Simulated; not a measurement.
**BN: single-point calculation**

BN (C2, 2 atoms in the cell), computed with DFT PBE, scalar-relativistic, plane waves, PAW, PAW set soft_1, no spin polarisation.

The structure derives from a Materials Project entry. Figures and captions count atoms from 1; the log counts them from 0 in places.

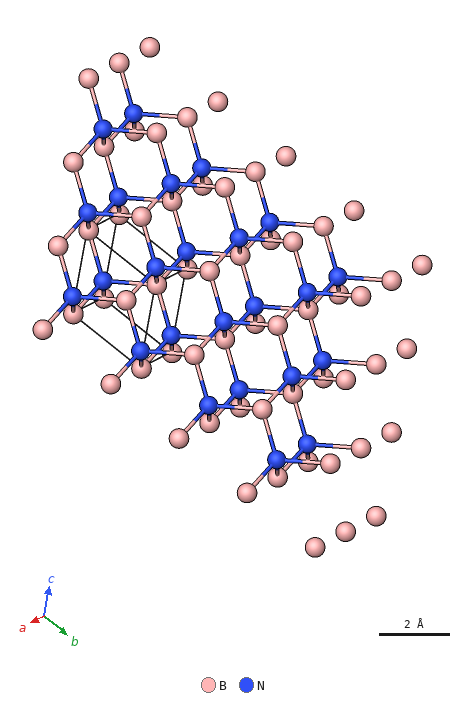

**Figure 1.** The input geometry (ball-and-stick view of the reduced cell, repeated 2 × 4 × 3, seen slightly off an axis). Near neighbours in the crystal (not all of them lie inside the picture): B has 4 N at 1.50 to 1.61 Å; N has 4 B at 1.50 to 1.61 Å.

**Input**
```yaml
crystal:
  lattice:
    - [0.0, 1.812081026, 1.7879803484]
    - [1.7879803484, 0.0, 1.7879803484]
    - [1.7879803484, 1.812081026, 0.0]
  atoms:
    - { symbol: B, position: [0.014899996, -0.014899996, -0.014899996] }
    - { symbol: "N", position: [0.7385008241, 0.7614991759, 0.7614991759] }
basis:
  ecutwfc: 520.0
kpoints:
  mp_grid: { grid: [12, 12, 12] }
hamiltonian:
  xc: pbe
  pseudopotentials: { kind: paw, paw: { folder: soft_1 } }
scf:
  occupations: { method: gaussian, width: 0.05 }
output:
  forces: true
  stress: true
  eigenvalues: true
  write_density: true
  write_potential: true
  elf: true
  volumetric_format: npy
```

Hardware: 1 thread of Arm Neoverse V1, 24 GiB of memory available, shared host.

Command:
```bash
dft run input.yaml --threads 1 --pin off --max-ram 2048MiB --backend cpu --events-out ev --progress --plain --runs-dir out
```

**What the program printed**
```
Engine: dft, aarch64-unknown-linux-gnu
Pseudopotentials: kind: paw
Pseudopotential: B, paw, valence charge 3, recommended cutoff 420 eV (normal), [file]
Pseudopotential: N, paw, valence charge 5, recommended cutoff 420 eV (normal), [file]
Functional definition: PBE
  parameter kappa = 0.804
  parameter beta = 0.06672455060314922
  exchange = pbe_x(kappa = kappa, mu = beta*pi^2/3)
  correlation = pbe_c(beta = beta)
Crystal: 2 atoms, lattice volume = 11.586 Å³
Basis set: ecut = 520 eV, 331 PW (Γ), exchange–correlation on 40×40×40 points (8 copies of the dense FFT grid, shifted against one another)
Bands: 8, of which v1, the nominal top of the filled ones, is band 4 counted from 1 (3 counted from 0)
Symmetry: 2 space group operations
Space group: C2 (ITA 5), of the structure as read, at distance tolerance 2.3e-5 Å
k-points: 476 of 1728 (time reversal used)
Non-local potential: B, projectors of the file, l = 0: 2, l = 1: 2, l = 2: 1
Non-local potential: N, projectors of the file, l = 0: 2, l = 1: 2, l = 2: 1
PAW form: soft (Blöchl's): semilocal exchange-correlation on the pseudo side does not see the compensation charge
PAW one-centre angular grid: B, 110 points (default); XC on 64 Gauss nodes
PAW one-centre angular grid: N, 110 points (default); XC on 64 Gauss nodes
Initial density: superposition of atomic densities (chi_scale 0.1, normalization cell, long waves kept (reshape's long-wave potential 0.00 eV rms))
Initial wavefunctions: pseudopotential atomic-orbital guess
Functional: x = pbe(κ = 0.804, μ = 0.2195149727645171), c = pbe(β = 0.06672455060314922)
SCF iter   1: F=—  HF=-542.865725 eV  |F-HF|=—  |Δ(HF+E_count)|=         —  Δρ=1.52e-1  dr2=2.15e0  ethr=3.10e-3  ⟨swp⟩=4.3  Hψ=24375  notcnv=0
preconditioner: auto → none  [insulator: Δε(μ)=4.855 eV  Ē_g=20.631 eV  σ=0.050 eV  W_gap=1.00  n_scr=0 (ndim 8)  ℏωp=30.9 eV  f_vac=0.000  D(μ)=0.00/eV (n_scr^D=0)  ε∞_Penn≈3.2]
SCF iter   2: F=—  HF=-542.215975 eV  |F-HF|=—  |Δ(HF+E_count)|=   6.50e-1  Δρ=6.56e-2  dr2=2.70e-1  ethr=3.10e-3  ⟨swp⟩=2.0  Hψ=11352  notcnv=0
SCF iter   3: F=—  HF=-542.162245 eV  |F-HF|=—  |Δ(HF+E_count)|=   5.37e-2  Δρ=2.36e-2  dr2=3.81e-2  ethr=3.10e-3  ⟨swp⟩=3.0  Hψ=7109  notcnv=0
SCF iter   4: F=—  HF=-542.158915 eV  |F-HF|=—  |Δ(HF+E_count)|=   3.33e-3  Δρ=3.07e-3  dr2=3.80e-4  ethr=4.76e-4  ⟨swp⟩=3.0  Hψ=7616  notcnv=0
SCF iter   5: F=—  HF=-542.159064 eV  |F-HF|=—  |Δ(HF+E_count)|=   1.49e-4  Δρ=2.78e-4  dr2=4.17e-6  ethr=4.75e-6  ⟨swp⟩=2.0  Hψ=5513  notcnv=0
SCF iter   6: F=—  HF=-542.159064 eV  |F-HF|=—  |Δ(HF+E_count)|=   3.40e-7  Δρ=1.99e-5  dr2=1.15e-8  ethr=1.25e-9  ⟨swp⟩=6.8  Hψ=27880  notcnv=0
SCF iter   7: F=-542.159064 eV  HF=-542.159064 eV  |F-HF|=4.50e-10  |Δ(HF+E_count)|=   2.04e-8  Δρ=3.53e-6  dr2=6.25e-10  ethr=1.43e-10  ⟨swp⟩=4.5  Hψ=17315  notcnv=0
SCF 1 converged in 7 iterations: F = -542.159064 eV  dr2 = 6.25e-10
  greatest PAW one-centre occupation: 0.792 electrons in one spin orbital (limit 2), on the N atom at site 1 (counted from 0), in its partial waves of l = 0
SCF converged after 7 iterations
Free energy (F): -542.159064 eV
Harris-Foulkes:  -542.159064 eV  (|F-HF|=4.50e-10)
Internal energy: -542.159064 eV  (E = F + TS)
E sigma→0 (E₀):  -542.159064 eV
Fermi energy:    13.994459 eV
--- Per-component energies (eV) ---
  E_band       = 28.020453
  E_kinetic    = 184.870648
  E_local      = -157.443605  (includes V_loc(G=0)·N_el)
  E_nonlocal   = 42.416111
  E_hartree    = 48.701592
  E_xc         = -93.502539
  E_vxc        = -115.647066  (∫ρ·V_xc dr)
  E_paw        = -206.847222  (= ΣΔE_a)
  E_vpaw       = -23.578578  (= ΣTr[D̂ρ^β])
  E_aug_tail   = -0.000015  (compensation charges beyond the density's cutoff)
  E_ewald      = -360.354035
  E_smearing   = -0.000000  (= −TS)
  E_closure    = -0.000000  (closes the sum)
  Σ components = -542.159064   (vs F -542.159064, Δ=0.00e0)
--- Forces (eV/Å), atoms counted from 1 ---
  atom   1  B      2.34341608     0.00000000     0.00000000
  atom   2  N     -2.34339901     0.00000000     0.00000000
  max |Σ_I F_I| component: 1.71e-5 eV/Å
--- Stress (GPa, compression-positive) ---
       14.960526       0.000000       0.000000
        0.000000       8.081399       3.490916
        0.000000       3.490915      16.445997
  P = ⅓ Tr σ = 13.1626 GPa (131.626 kbar)
--- Band table (eV; the first three rows and the last of 476) ---
  k-point 0: bands = ["-8.9775", "10.5056", "11.6043", "12.2140", "19.8712", "20.2284", "21.2757", "22.1404"]
  k-point 1: bands = ["-8.8048", "10.3446", "10.8811", "11.7712", "20.0524", "20.6472", "21.5502", "22.5835"]
  k-point 2: bands = ["-8.2930", "8.7063", "9.9496", "11.3058", "20.4073", "21.2604", "22.2032", "23.7637"]
  k-point 475: bands = ["-3.2590", "2.4580", "6.4840", "6.4851", "15.7750", "20.4644", "29.8968", "29.9994"]
```

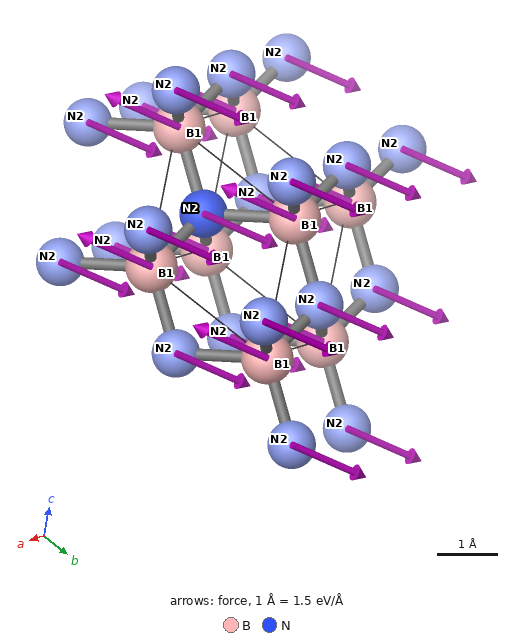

**Figure 2.** Forces on the atoms as pink arrows (ball-and-stick view of the reduced cell, seen slightly off an axis; neighbours outside the cell are drawn fainter; atoms are numbered from 1 in the order of the input). The largest act on B1 (2.34 eV/Å); N2 (2.34 eV/Å). The geometry is not a stationary point of this energy.

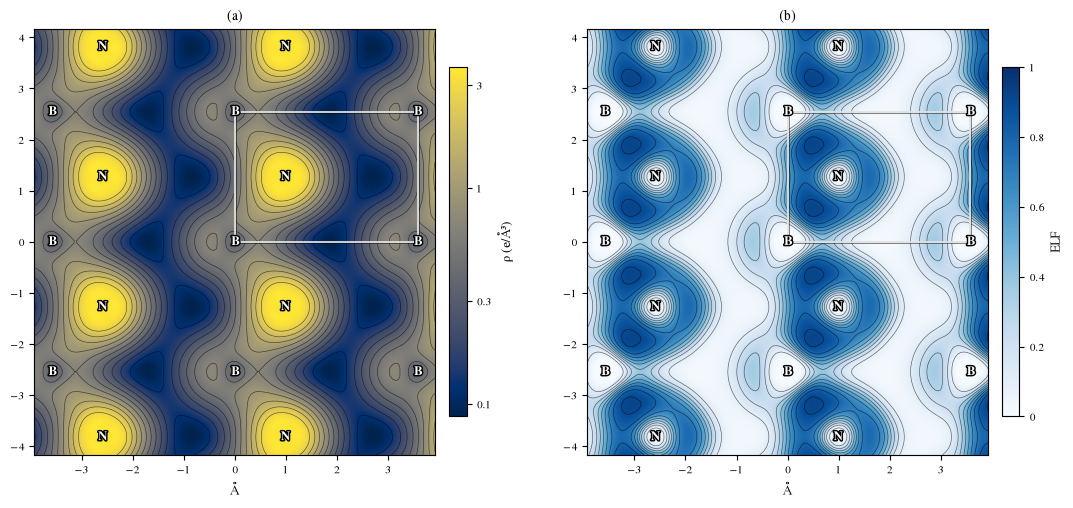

**Figure 3.** (a) valence electron density; (b) electron localisation function on the (100) plane of the conventional cell. Away from the nuclei the density in this plane falls to 0.09 e/Å³ at its lowest. The fields are those of the smooth PAW valence density.

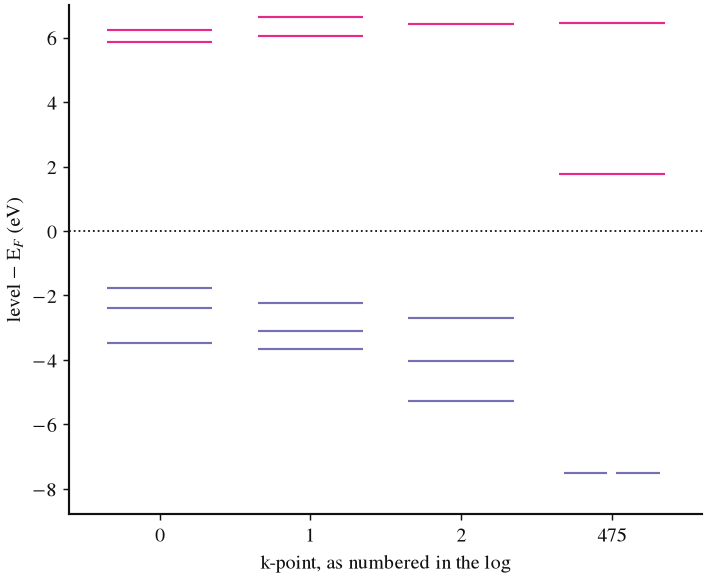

**Figure 4.** Kohn–Sham levels near the Fermi level (dotted) at the few k-points that the log prints; levels within 0.02 eV of each other stand side by side. Among these points the highest filled and lowest empty levels are 3.56 eV apart, which is the gap on the mesh.

**Results in brief**

```tsv
quantity	value
outcome	converged
space group (tolerance 0.01 Å)	C2 (5)
electrons treated	8
free energy	−542.1591 eV
Fermi energy	13.994 eV
gap on the k-point mesh	3.56 eV
pressure	13.16 GPa
largest force (length of the vector)	2.343 eV/Å
wall time	12 s
peak memory	0.36 GiB
```
